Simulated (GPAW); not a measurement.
**Near-edge structure at the C K edge of Ti3InC (Pm-3m)**

What does one-electron theory with a core hole give for the C K edge of Ti3InC (Pm-3m)?

Main program and level: GPAW 26.7.0; X-ray absorption from dipole matrix elements to empty bands, plane-wave PAW LDA.

## 1. The starting structure

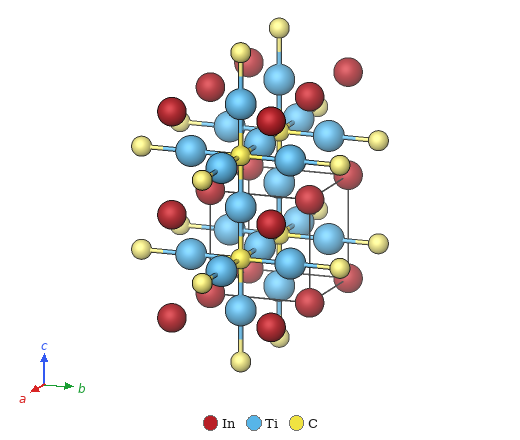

The cell as given, slightly off an axis (indium red, titanium blue, carbon yellow). 2×1×2 cells are drawn. Some periodic images of atoms are drawn too.

As a file:

```cif
data_structure
_symmetry_space_group_name_H-M 'P 1'
_symmetry_Int_Tables_number 1
_cell_length_a 4.2356
_cell_length_b 4.2356
_cell_length_c 4.2356
_cell_angle_alpha 90.000
_cell_angle_beta 90.000
_cell_angle_gamma 90.000
_cell_volume 75.99
loop_
_atom_site_label
_atom_site_type_symbol
_atom_site_fract_x
_atom_site_fract_y
_atom_site_fract_z
_atom_site_occupancy
In1 In 0.00000 0.00000 0.00000 1
Ti2 Ti 0.00000 0.50000 0.50000 1
Ti3 Ti 0.50000 0.00000 0.50000 1
Ti4 Ti 0.50000 0.50000 0.00000 1
C5 C 0.50000 0.50000 0.50000 1
```

## 2. Ground state of the crystal

A plain self-consistent run shows whether there is a gap, which decides the set-up of the core-hole run.

scf.py

```python
import numpy as np
from ase import Atoms
from ase.parallel import parprint, paropen
from gpaw import GPAW, PW, FermiDirac, Mixer, MixerDif, setup_paths
from gpaw.test import gen
setup_paths.insert(0, '.')
gen('C', name='nch1s', xcname='LDA', corehole=(1, 0, 0), write_xml=True)
from gpaw.mpi import world
world.barrier()

atoms = Atoms('InTi3C',
    cell=[[4.23556108, 0, 0],
     [0, 4.23556108, 0],
     [0, 0, 4.23556108]],
    scaled_positions=[[0, 0, 0],
     [0, 0.5, 0.5],
     [0.5, 0, 0.5],
     [0.5, 0.5, 0],
     [0.5, 0.5, 0.5]],
    pbc=True)
atoms.calc = calc = GPAW(legacy_gpaw=True, mode=PW(430), xc='LDA', setups={4: 'nch1s'},
    kpts={'size': (6, 6, 6), 'gamma': True}, occupations=FermiDirac(0.05),
    charge=0, mixer=Mixer(0.1, 5, 50), maxiter=150,
    convergence={'density': 0.0001}, txt='scf.txt')
energy = atoms.get_potential_energy() + calc.get_reference_energy()
ef = calc.get_fermi_level()
out = dict(energy=energy, fermi=ef, forces=atoms.get_forces().tolist())
parprint(f'all-electron energy {energy:.4f} eV, Fermi level {ef:.4f} eV')
ev = np.array([[calc.get_eigenvalues(k, s) for k in range(len(calc.get_ibz_k_points()))] for s in range(calc.get_number_of_spins())])
out['homo'], out['lumo'], out['counts'] = ev[ev < ef].max(), ev[ev > ef].min(), sorted(set((ev < ef).sum((0, 2)).tolist()))
out['filled'] = (ev[:, 0] < ef).sum(1).tolist()
import json
with paropen('out.json', 'w') as f:
    json.dump(out, f)
```

The run is started by

```bash
OMP_NUM_THREADS=1 mpirun -n 4 gpaw python scf.py
```

Numbers of over 12 decimals in the logs are rounded to 6 here.

The program printed:

```text
Input parameters:
  convergence: {density: 0.0001}
  kpts: {gamma: True,
         size: (6, 6, 6)}
  maxiter: 150
  mixer: {backend: pulay,
          beta: 0.1,
          method: separate,
          nmaxold: 5,
          weight: 50}
  mode: {ecut: 430.0,
         name: pw}
  occupations: {fixmagmom: False,
                name: fermi-dirac,
                width: 0.05}
  setups: {4: nch1s}

Initialize ...

[... PAW data sets ...]

Reference energy: -230374.940147  # eV

Spin-paired calculation

[... convergence settings ...]
Symmetries present (total): 48
  [... symmetry matrices ...]

216 k-points: 6 x 6 x 6 Monkhorst-Pack grid + [1/12,1/12,1/12]
20 k-points in the irreducible part of the Brillouin zone
       k-points in crystal coordinates                weights
   0:     0.00000000    0.00000000    0.00000000          1/216
   1:     0.16666667    0.00000000    0.00000000          6/216
   2:     0.16666667    0.16666667    0.00000000         12/216
   3:     0.16666667    0.16666667    0.16666667          8/216
   4:     0.33333333    0.00000000    0.00000000          6/216
   5:     0.33333333    0.16666667    0.00000000         24/216
   6:     0.33333333    0.16666667    0.16666667         24/216
   7:     0.33333333    0.33333333    0.00000000         12/216
   8:     0.33333333    0.33333333    0.16666667         24/216
   9:     0.33333333    0.33333333    0.33333333          8/216
          ...
  19:     0.50000000    0.50000000    0.50000000          1/216

Wave functions: Plane wave expansion
  Cutoff energy: 430.000 eV
  Number of coefficients (min, max): 1514, 1568
  Pulay-stress correction: 0.000000 eV/Ang^3 (de/decut=0.000000)
  Using FFTW library
  Wavefunction extrapolation:
    Improved wavefunction reuse through dual PAW basis

Occupation numbers: Fermi-Dirac:
  width: 0.0500  # eV

Eigensolver
   Davidson(niter=2)

Densities:
  Coarse grid: 21*21*21 grid
  Fine grid: 42*42*42 grid
  Total Charge: 0.000000

Density mixing:
  Method: separate
  Backend: pulay
  Linear mixing parameter: 0.1
  old densities: 5
  Width of damping distribution: 1.1
  Damping of long wavelength oscillations: 50

[... Hamiltonian set-up ...]
Number of atoms: 5
Number of atomic orbitals: 52
Number of bands in calculation: 36
Number of valence electrons: 53
Bands to converge: occupied

... initialized

Initializing position-dependent things.

Density initialized from atomic densities
Creating initial wave functions:
  36 bands from LCAO basis set

Positions:
   0 In     0.000000    0.000000    0.000000    ( 0.0000,  0.0000,  0.0000)
   1 Ti     0.000000    2.117781    2.117781    ( 0.0000,  0.0000,  0.0000)
   2 Ti     2.117781    0.000000    2.117781    ( 0.0000,  0.0000,  0.0000)
   3 Ti     2.117781    2.117781    0.000000    ( 0.0000,  0.0000,  0.0000)
   4 C      2.117781    2.117781    2.117781    ( 0.0000,  0.0000,  0.0000)

Unit cell:
           periodic     x           y           z      points  spacing
  1. axis:    yes    4.235561    0.000000    0.000000    21     0.2017
  2. axis:    yes    0.000000    4.235561    0.000000    21     0.2017
  3. axis:    yes    0.000000    0.000000    4.235561    21     0.2017

  Lengths:   4.235561   4.235561   4.235561
  Angles:   90.000000  90.000000  90.000000

Effective grid spacing dv^(1/3) = 0.2017

iter:   1   -43.128278
iter:   2   -40.665405   -0.77  -1.24
iter:   3   -38.896191   +0.01  -1.34
iter:   4   -38.925120   -1.32  -1.68
iter:   5   -38.974732   -2.23  -1.71
iter:   6   -38.934712   -1.30  -1.78
iter:   7   -38.899654   -2.28  -2.34
iter:   8   -38.892645   -3.31  -2.42
iter:   9   -38.892089c  -3.72  -3.17
iter:  10   -38.891953c  -4.33  -3.23
iter:  11   -38.891924c  -3.94  -3.27
iter:  12   -38.891902c  -5.01  -3.68
iter:  13   -38.891797c  -4.90  -3.82
iter:  14   -38.891755c  -5.25  -4.18c
iter:  15   -38.891737c  -5.55  -4.22c
iter:  16   -38.891739c  -6.69  -4.22c
iter:  17   -38.891736c  -7.24  -4.27c
iter:  18   -38.891722c  -6.12  -4.37c
iter:  19   -38.891723c  -7.20  -4.42c
iter:  20   -38.891715c  -5.96  -4.41c
iter:  21   -38.891715c  -7.10  -4.31c
iter:  22   -38.891718c  -7.07  -4.31c
iter:  23   -38.891718c  -7.44c -4.36c

Converged after 23 iterations.

Dipole moment: (-0.000000, -0.000000, -0.000000) |e|*Ang

Energy contributions relative to reference atoms: (reference = -230374.940147)

Kinetic:        +32.658053
Potential:      -31.929760
External:        +0.000000
XC:             -39.856923
Entropy (-ST):   -0.028799
Local:           +0.251312
SIC:             +0.000000
--------------------------
Free energy:    -38.906118
Extrapolated:   -38.891718

Showing only first 2 kpts
 Kpt  Band  Eigenvalues  Occupancy
  0    24      7.74774    2.00000
  0    25      7.74774    2.00000
  0    26      7.74774    2.00000
  0    27     10.46009    0.00000

  1    24      7.73615    2.00000
  1    25      7.80736    2.00000
  1    26      7.86321    2.00000
  1    27      9.99734    0.00000

Fermi level: 9.07313

No gap
No difference between direct/indirect transitions

Forces in eV/Ang:
  0 In    0.00000    0.00000    0.00000
  1 Ti   -0.00000    0.00000    0.00000
  2 Ti    0.00000   -0.00000    0.00000
  3 Ti    0.00000    0.00000    0.00000
  4 C     0.00000    0.00000   -0.00000
Scalar-relativistic atomic LDA calculation for C (Carbon, Z=6)
Core hole in 1s state (1s occupation: 2.0)
300 radial gridpoints.
|------------------------------------------------|
|------------------------------------------------|
[... the atom generator's iteration count ...]

Energy contributions:
-------------------------
Kinetic:      +37.233774
XC:            -4.729621
Potential:    -69.944456
-------------------------
Total:        -37.440303

state      eigenvalue         ekin         rmax
-----------------------------------------------
1s^2.0 :    -9.951671    15.733548        0.175
2s^2.0 :    -0.501207     1.649369        1.216
2p^2.0 :    -0.198967     1.233970        1.191
-----------------------------------------------
(units: Bohr and Hartree)

Generating PAW setup
Kinetic energy of the core from tauc = 31.481335
Cutoffs:
rc(s)=1.200
rc(p)=1.200
rc(d)=1.200
rc(vbar)=1.080
rc(comp)=1.200
rc(nct)=1.200

Kinetic energy of the core states: 31.467096
Charge: 0.0
Core electrons: 2.0
Valence electrons: 4.0
Pseudo-core charge: 0.032813
Shape function alpha=6.944
Pseudo-electron charge 4.032078
state    eigenvalue         norm
--------------------------------
2s(2) :    -0.501207     1.045313
*s    :     0.498793
2p(2) :    -0.198967     0.954320
*p    :     0.801033
*d    :     0.000000
--------------------------------

Diagonalizing with gridspacing h=0.050

state   all-electron     PAW
-------------------------------
2s:      -0.501207    -0.501829
2p:      -0.198967    -0.199729
*d:                    0.045938
*f:                    0.074849
-------------------------------
all-electron energy -230413.8319 eV, Fermi level 9.0731 eV
```

Run time: 13 s. Hardware: 4 MPI ranks of Arm Neoverse V1, shared host; peak memory 0.2 GiB; 53 s of CPU time.

The mesh shows no gap, so the system is treated as a metal and the core electron is put at the Fermi level (neutral cell).

## 3. Spectrum without a core hole, C atom 5

Without a hole the spectrum is the empty density of states of the right symmetry on the absorber, weighted by matrix elements. It needs only the small cell and serves as the baseline. The data set with a hole of occupation 0 only carries the core orbital.

The absorber has 6 Ti at 2.12 Å (octahedral, site symmetry m-3m).

xas.py

```python
import numpy as np
from ase import Atoms
from ase.parallel import parprint, paropen
from gpaw import GPAW, PW, FermiDirac, Mixer, MixerDif, setup_paths
from gpaw.test import gen
setup_paths.insert(0, '.')
gen('C', name='nch1s', xcname='LDA', corehole=(1, 0, 0), write_xml=True)
from gpaw.mpi import world
world.barrier()

atoms = Atoms('InTi3C',
    cell=[[4.23556108, 0, 0],
     [0, 4.23556108, 0],
     [0, 0, 4.23556108]],
    scaled_positions=[[0, 0, 0],
     [0, 0.5, 0.5],
     [0.5, 0, 0.5],
     [0.5, 0.5, 0],
     [0.5, 0.5, 0.5]],
    pbc=True)
atoms.calc = calc = GPAW(legacy_gpaw=True, mode=PW(430), xc='LDA', setups={4: 'nch1s'},
    kpts={'size': (8, 8, 8), 'gamma': True}, occupations=FermiDirac(0.1),
    charge=0, mixer=Mixer(0.1, 5, 50), maxiter=150,
    convergence={'density': 0.0001}, txt='scf.txt')
energy = atoms.get_potential_energy() + calc.get_reference_energy()
ef = calc.get_fermi_level()
out = dict(energy=energy, fermi=ef, forces=atoms.get_forces().tolist())
parprint(f'all-electron energy {energy:.4f} eV, Fermi level {ef:.4f} eV')
ev = np.array([[calc.get_eigenvalues(k, s) for k in range(len(calc.get_ibz_k_points()))] for s in range(calc.get_number_of_spins())])
out['homo'], out['lumo'], out['counts'] = ev[ev < ef].max(), ev[ev > ef].min(), sorted(set((ev < ef).sum((0, 2)).tolist()))
out['filled'] = (ev[:, 0] < ef).sum(1).tolist()

from ase.units import Ha
from gpaw.xas import dipole_matrix_elements
nb = int(calc.get_number_of_electrons() / 2) + 63
top, nb = nb, nb + 8 + nb // 12
nscf = calc.fixed_density(kpts={'size': (7, 7, 7), 'gamma': True}, nbands=nb,
    convergence={'bands': top, 'eigenstates': 1e-5}, maxiter=60, txt='nscf.txt')
cell = atoms.cell.array
ops = [cell.T @ U.T @ np.linalg.inv(cell.T) for U in nscf.wfs.kd.symmetry.op_scc]
E = np.arange(-25, 34, 0.1)
fwhm = np.interp(E, [4, 25], [0.9, 3.5])
Y, X, zero, highest = 0, 0, 1e9, 1e9
for spin in range(nscf.get_number_of_spins()):
    wfs = nscf.wfs
    A = dipole_matrix_elements(wfs.setups[4])
    eps = np.zeros((wfs.kd.nibzkpts, nb))
    d = np.zeros((3, A.shape[1], wfs.kd.nibzkpts, nb), complex)
    for kpt in wfs.kpt_u:
        if kpt.s == spin and 4 in kpt.P_ani:
            eps[kpt.k] = kpt.eps_n * Ha
            d[:, :, kpt.k] = (kpt.weight * wfs.nspins / 2) ** 0.5 * np.inner(A, kpt.P_ani[4])
    world.sum(eps)
    world.sum(d)
    T = np.einsum('amkn,bmkn->abkn', d, d.conj()).real
    T = sum(np.einsum('ai,ijkn,bj->abkn', R, T, R) for R in ops) / len(ops)
    empty = eps > ef
    zero, highest = min(zero, eps[empty].min()), min(highest, eps[:, top - 1].min())
    lines = [(eps, T, empty)] if spin == 0 else lines + [(eps, T, empty)]
for eps, T, empty in lines:
    f = np.einsum('aakn->akn', T).reshape(3, -1)
    x = eps.ravel() - zero
    w = np.interp(x, E, fwhm) / 2.35482
    g = np.exp(-0.5 * ((E[:, None] - x) / w) ** 2) / (w * (2 * np.pi) ** 0.5)
    Y = Y + (f * empty.ravel()) @ g.T
    X = X + (f * ~empty.ravel()) @ g.T
out.update(E=E.round(2).tolist(), xas=Y.tolist(), xes=X.tolist(), zero=zero, valid=highest - zero, nk=len(eps), nb=nb)
for i in range(0, len(E), 10):
    parprint(f'{E[i]:7.2f}', *(f'{v:10.3e}' for v in Y[:, i]))
import json
with paropen('out.json', 'w') as f:
    json.dump(out, f)
```

The run is started by

```bash
OMP_NUM_THREADS=1 mpirun -n 4 gpaw python xas.py
```

The program printed:

```text
Input parameters:
  convergence: {density: 0.0001}
  kpts: {gamma: True,
         size: (8, 8, 8)}
  maxiter: 150
  mixer: {backend: pulay,
          beta: 0.1,
          method: separate,
          nmaxold: 5,
          weight: 50}
  mode: {ecut: 430.0,
         name: pw}
  occupations: {fixmagmom: False,
                name: fermi-dirac,
                width: 0.1}
  setups: {4: nch1s}

Initialize ...

[...]
*p    :     0.801033
*d    :     0.000000
--------------------------------

Diagonalizing with gridspacing h=0.050

state   all-electron     PAW
-------------------------------
2s:      -0.501207    -0.501829
2p:      -0.198967    -0.199729
*d:                    0.045938
*f:                    0.074849
-------------------------------
all-electron energy -230413.8303 eV, Fermi level 9.0755 eV
[...]
32.00  1.938e-04  1.938e-04  1.938e-04
  33.00  1.793e-04  1.793e-04  1.793e-04
[key lines of the parts left out:]
Converged after 26 iterations.
Dipole moment: (-0.000000, -0.000000, -0.000000) |e|*Ang
Free energy:    -38.950241
Fermi level: 9.07552
```

The job ended after 37 s (4 MPI ranks; peak memory 0.25 GiB; 2.4 min of CPU time).

The C K spectrum, C atom 5, no core hole (energy from the lowest empty level; intensity scaled to a mean of 1 over the first 20 eV):

```csv
E (eV),intensity
-2.0,0.00
-0.5,0.03
1.0,0.82
2.5,0.63
4.0,2.00
5.5,1.29
7.0,1.02
8.5,1.47
10.0,1.00
11.5,0.73
13.0,1.17
14.5,1.36
16.0,0.72
17.5,0.46
19.0,0.57
20.5,0.62
22.0,0.57
23.5,0.66
25.0,0.78
26.5,0.74
28.0,0.67
29.5,0.72
31.0,0.73
```

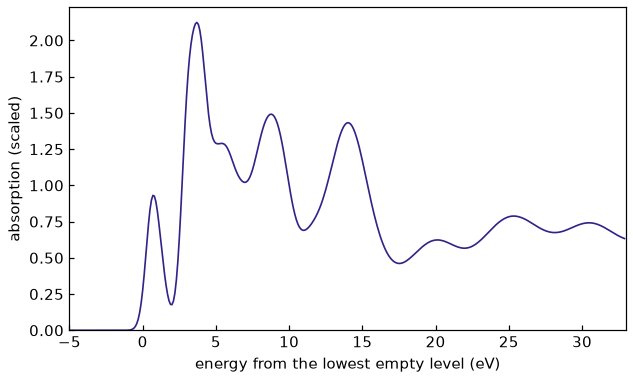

The C K edge, C atom 5, no core hole: main maxima at 3.7, 8.8 and 14.0 eV.

Main maxima below 24 eV (height): 0.7 eV (0.93), 3.7 eV (2.12), 8.8 eV (1.49), 14.0 eV (1.43) and 20.1 eV (0.62). A K edge sees empty p states; the first features are C p mixed into the empty d states of the Ti neighbours, and the broad ones above probably into the cations' higher empty bands.

The same matrix elements for filled bands give the C K emission of C atom 5 (ground-state approximation; energy from the lowest empty level, largest value 1):

```csv
E (eV),emission
-24.0,0.00
-22.5,0.00
-21.0,0.00
-19.5,0.00
-18.0,0.00
-16.5,0.00
-15.0,0.00
-13.5,0.00
-12.0,0.00
-10.5,0.01
-9.0,0.00
-7.5,0.00
-6.0,0.03
-4.5,0.75
-3.0,0.97
-1.5,0.19
0.0,0.02
1.5,0.00
3.0,0.00
```

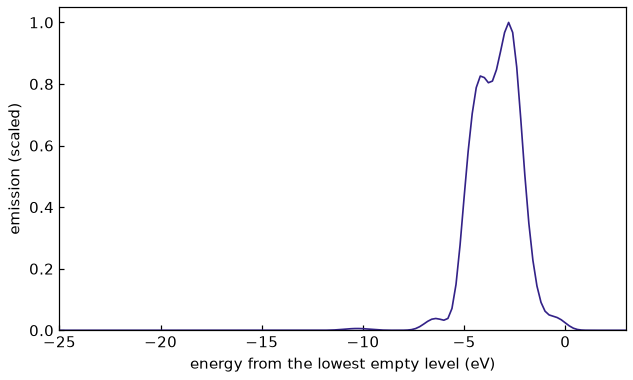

X-ray emission from the filled bands.

Emission maxima: -2.8 eV (1.00).

## 4. Reference energy of the supercell

The photon energy needs a difference of total energies, so the cell and mesh of the coming hole run are first run without a hole.

Changes to scf.py since step 2:

```diff
@@ -10,14 +10,29 @@
 
-atoms = Atoms('InTi3C',
-    cell=[[4.23556108, 0, 0],
-     [0, 4.23556108, 0],
-     [0, 0, 4.23556108]],
+atoms = Atoms('In4Ti12C4',
+    cell=[[4.23556108, 4.23556108, 4.23556108],
+     [-4.23556108, 4.23556108, -4.23556108],
+     [-4.23556108, 4.23556108, 4.23556108]],
     scaled_positions=[[0, 0, 0],
+     [0.5, 0.5, 0],
      [0, 0.5, 0.5],
      [0.5, 0, 0.5],
-     [0.5, 0.5, 0],
-     [0.5, 0.5, 0.5]],
+     [0.25, 0, 0.25],
+     [0.75, 0.5, 0.25],
+     [0.25, 0.5, 0.75],
+     [0.75, 0, 0.75],
+     [0.25, 0.75, 0],
+     [0.75, 0.25, 0],
+     [0.25, 0.25, 0.5],
+     [0.75, 0.75, 0.5],
+     [0.5, 0.25, 0.75],
+     [0, 0.75, 0.75],
+     [0.5, 0.75, 0.25],
+     [0, 0.25, 0.25],
+     [0.5, 0, 0],
+     [0, 0.5, 0],
+     [0.5, 0.5, 0.5],
+     [0, 0, 0.5]],
     pbc=True)
-atoms.calc = calc = GPAW(legacy_gpaw=True, mode=PW(430), xc='LDA', setups={4: 'nch1s'},
-    kpts={'size': (6, 6, 6), 'gamma': True}, occupations=FermiDirac(0.05),
+atoms.calc = calc = GPAW(legacy_gpaw=True, mode=PW(430), xc='LDA', setups={16: 'nch1s'},
+    kpts={'size': (4, 4, 4), 'gamma': True}, occupations=FermiDirac(0.1),
     charge=0, mixer=Mixer(0.1, 5, 50), maxiter=150,
```

The run is started by

```bash
OMP_NUM_THREADS=1 mpirun -n 4 gpaw python scf.py
```

The program printed:

```text
Input parameters:
  convergence: {density: 0.0001}
  kpts: {gamma: True,
         size: (4, 4, 4)}
  maxiter: 150
  mixer: {backend: pulay,
          beta: 0.1,
          method: separate,
          nmaxold: 5,
          weight: 50}
  mode: {ecut: 430.0,
         name: pw}
  occupations: {fixmagmom: False,
                name: fermi-dirac,
                width: 0.1}
  setups: {16: nch1s}

Initialize ...

[...]
2s(2) :    -0.501207     1.045313
*s    :     0.498793
2p(2) :    -0.198967     0.954320
*p    :     0.801033
*d    :     0.000000
--------------------------------

Diagonalizing with gridspacing h=0.050

state   all-electron     PAW
-------------------------------
2s:      -0.501207    -0.501829
2p:      -0.198967    -0.199729
*d:                    0.045938
*f:                    0.074849
-------------------------------
all-electron energy -921655.3180 eV, Fermi level 9.0784 eV
[key lines of the parts left out:]
Converged after 29 iterations.
Dipole moment: (-0.000000, -0.000000, -0.000000) |e|*Ang
Free energy:   -155.799962
Fermi level: 9.07838
```

Run time: 4.3 min. Hardware: 4 MPI ranks; peak memory 0.44 GiB; 17 min of CPU time.

Reference energy: -921655.318 eV with the cores included.

(Continued in part 2 of 3.)

[Banner, clock and machine lines of the logs are left out without a mark of their own.]

[Logs are printed without paths, hosts, clocks, repeated set-up lines and the standing remarks that a program may print on its own settings, such as how far it seeks lower states.]

[Hosts, paths, dates, database ids (printed as entryN), source tags and the programs' standing remarks are cut or masked in the printed files.]

[Lists of maxima count a maximum above −3 eV only where it reaches 4 % of the highest in the window and stands out from its surroundings by 2 % of it (1.5 % where it reaches 55 %); shoulders and weaker maxima are passed over, and of the rest the first, up to two pre-edge ones and the few strongest are named.]
